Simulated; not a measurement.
**BeSO: from a guess to a relaxed structure**

Where does this trial cell of BeSO go when cell and atoms are let free?

Program: an electronic-structure code. Level of theory: DFT PBE, scalar-relativistic, plane waves, PAW. These are calculated values, not measurements.

**1. Starting point**

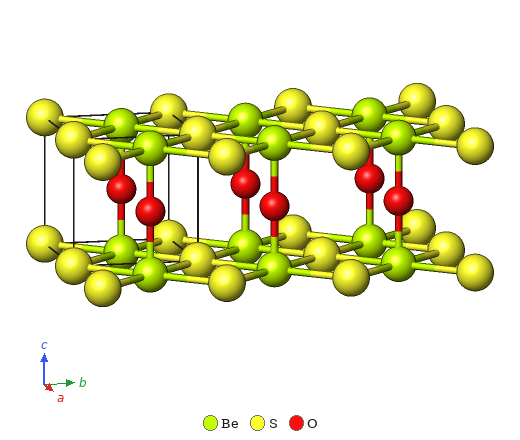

Start, viewed slightly off an axis; beryllium green, sulfur yellow, oxygen red. 2×3×1 cells are drawn. Atoms on the faces are drawn again on the opposite ones.

Structure file:

```cif
data_structure
_symmetry_space_group_name_H-M 'Pmmm'
_symmetry_Int_Tables_number 47
_cell_length_a 3.3100
_cell_length_b 3.3328
_cell_length_c 3.3583
_cell_angle_alpha 90.000
_cell_angle_beta 90.000
_cell_angle_gamma 90.000
_cell_volume 37.05
loop_
_atom_site_label
_atom_site_type_symbol
_atom_site_symmetry_multiplicity
_atom_site_Wyckoff_symbol
_atom_site_fract_x
_atom_site_fract_y
_atom_site_fract_z
_atom_site_occupancy
Be1 Be 1 f 0.50000 0.50000 0.00000 1
S1 S 1 a 0.00000 0.00000 0.00000 1
O1 O 1 h 0.50000 0.50000 0.50000 1
```

The cell is invented: species swapped into a database cell of TbCoC (Pmmm, No. 47), with S on the Tb sites, O on the Co sites and Be on the C sites. The dimensions are guesses.

**2. Probe: one point on a coarse mesh**

File input.yaml:

```yaml
crystal:
  lattice:
    - [3.31001628, 0.0, 0.0]
    - [0.0, 3.33278374, 0.0]
    - [0.0, 0.0, 3.35830561]
  atoms:
    - { symbol: Be, position: [0.5, 0.5, 0.0] }
    - { symbol: S, position: [0.0, 0.0, 0.0] }
    - { symbol: O, position: [0.5, 0.5, 0.5] }
basis:
  ecutwfc: 420
kpoints:
  mp_grid: { grid: [6, 6, 6] }
hamiltonian:
  xc: pbe
scf:
  occupations: { method: gaussian, width: 0.1 }
  lower_state_search: "off"
output:
  forces: true
  stress: true
  eigenvalues: true
```

On the command line:

```bash
dft run input.yaml --threads 1 --pin off --max-ram 2560MiB --backend cpu --events-out ev --progress --plain --runs-dir out
```

What it wrote (excerpt; [...] marks lines left out):

```text
[...]
SCF converged after 6 iterations
Free energy (F): -1560.838294 eV
[...]
E sigma→0 (E₀):  -1560.829974 eV
Entropy (-TS):   -0.016640 eV (-5.547 meV/atom)
Fermi energy:    5.044865 eV
[...]
--- Forces (eV/Å), atoms counted from 1 ---
  atom   1  Be     0.00000000     0.00000000     0.00000000
  atom   2  S      0.00000000     0.00000000     0.00000000
  atom   3  O      0.00000000     0.00000000     0.00000000
[...]
--- Stress (GPa, compression-positive) ---
        2.645651      -0.000000       0.000000
       -0.000000       2.682779      -0.000000
        0.000000      -0.000000     -28.244835
  P = ⅓ Tr σ = -7.6388 GPa (-76.388 kbar)
--- Band table (eV; the first three rows and the last of 64) ---
  k-point 0: bands = ["-12.5667", "-7.2100", "0.0887", "1.8571", "1.9382", "5.6465", "5.7782", "5.8042", "10.5195", "11.3880", "14.1354"]
[...]
```

Run time: 1.4 s. Hardware: 1 thread of Arm Neoverse V2, shared host; peak memory 0.3 GiB.

Read-out: pressure -7.6 GPa, largest force 0.00 eV/Å, gap on this mesh none (metal). A guess like this is first relaxed loosely on the coarse mesh.

**3. Spin check on a coarse mesh**

input.yaml: that of step 2 with these lines changed.

```diff
@@ -8,3 +8,3 @@
     - { symbol: S, position: [0.0, 0.0, 0.0] }
-    - { symbol: O, position: [0.5, 0.5, 0.5] }
+    - { symbol: O, position: [0.5, 0.5, 0.5], spin: 1.0 }
 basis:
@@ -22 +22,4 @@
   eigenvalues: true
+  populations: true
+magnetization:
+  spin_polarized: true
```

On the command line:

```bash
dft run input.yaml --threads 1 --pin off --max-ram 2560MiB --backend cpu --events-out ev --progress --plain --runs-dir out
```

What it wrote (excerpt; [...] marks lines left out):

```text
[...]
SCF converged after 22 iterations
Magnetization: 1.0977 μB (7.5489 up, 6.4511 down)
Absolute magnetization: 1.1214 μB (∫|ρ↑−ρ↓|, with the PAW one-centre terms)
Spin contamination: 0.0039 ħ² per cell (⟨S²⟩ above its minimum at these occupations)
Per-site moments (μB) at R_I (Å): [(-0.0060631958403914, 0.6926505320625), (0.4506283971827012, 0.9687967840935995), (0.37436832693605343, 0.6926505320625)]
[...]
        0.000000      -0.000000     -26.152873
  P = ⅓ Tr σ = -6.4536 GPa (-64.536 kbar)
--- Band table (eV; the first three rows and the last of 128) ---
  k-point 0 ↑: bands = ["-12.8979", "-7.5160", "-0.0730", "1.5653", "1.6438", "5.2919", "5.4054", "5.4347", "10.3638", "11.2776", "14.0144", "17.2625"]
[...]
--- Löwdin populations: 3 sites ---
  site symbol       q [e]    m [muB]
     0     Be      0.4924    -0.0110
     1      S      6.3377     0.6593
     2      O      6.9022     0.4630
  spilling = 0.019120 (of n_electrons = 14.000000)
```

Run time: 7.3 s. Hardware: 1 thread of Arm Neoverse V2, shared host; peak memory 0.31 GiB.

Per atom:

| atom | moment in the atom's sphere (μB) | Löwdin electrons |
| --- | --- | --- |
| Be1 | -0.01 | 0.49 |
| S2 | 0.45 | 6.34 |
| O3 | 0.37 | 6.90 |

The Löwdin counts miss 0.27 of the 14 electrons, which the atomic orbitals do not span, so they are no charges.

The same cell is solved with trial moments on O. The largest site moment that stays is 0.45 μB and the cell's total 1.10 μB. The workflow keeps spin only above 0.25 μB on a site, so spin is kept from here on.

(Continued in part 2 of 4.)
